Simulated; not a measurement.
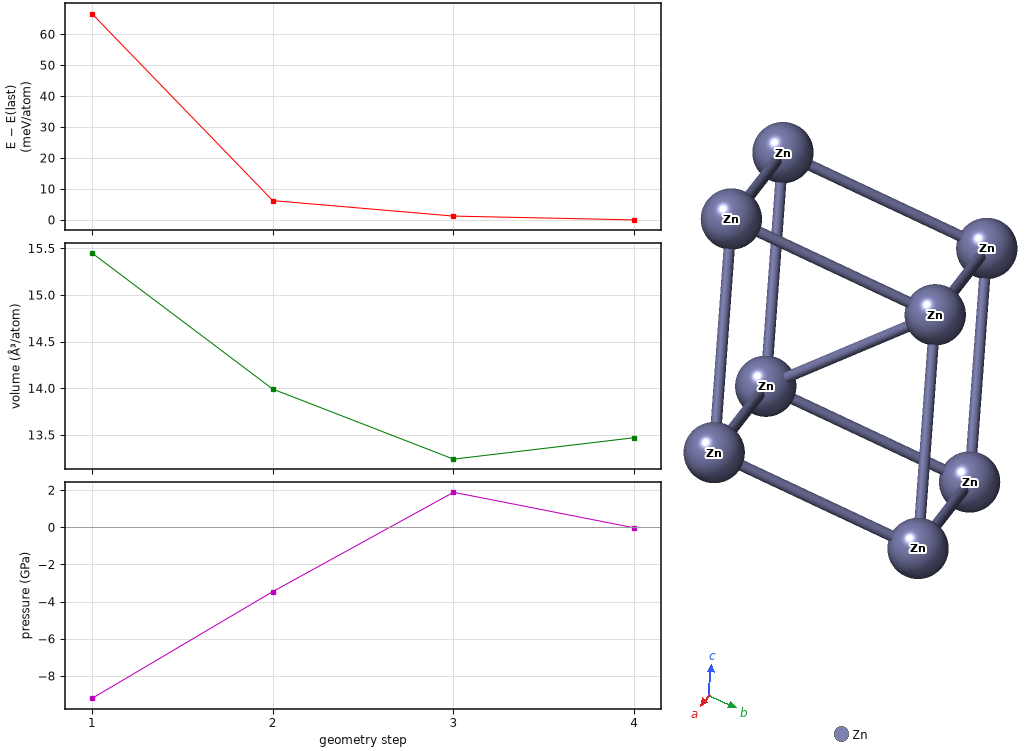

Beside the plot: the structure at the start.

History of a geometry optimisation. Atoms and cell relax. A closing SCF on a freshly chosen basis isn't drawn.

The run: Zn (Im-3m, 1 atom in the cell), by the program, DFT LDA, scalar-relativistic, plane waves, PAW; cutoff 420 eV, 8×8×8 k-mesh, Gaussian smearing of 0.1 eV.

**How did the optimisation end?**

The optimisation met its thresholds at geometry 4, counting the start as the first. The energy fell by about 67 meV/atom from the first step to the last. All forces vanish by symmetry, so only the cell moves.

**Was the starting cell too large or too small?**

The volume shrinks from 15.5 to 13.5 Å³ per atom (−13 %), overshooting to 13.2 at step 3, as the pressure goes from −9.2 GPa to about 0 GPa. The start was expanded.

Time and hardware: the LDA cell relaxation behind this took 3.1 s of wall time on one thread (processor not recorded). The program was a development build.
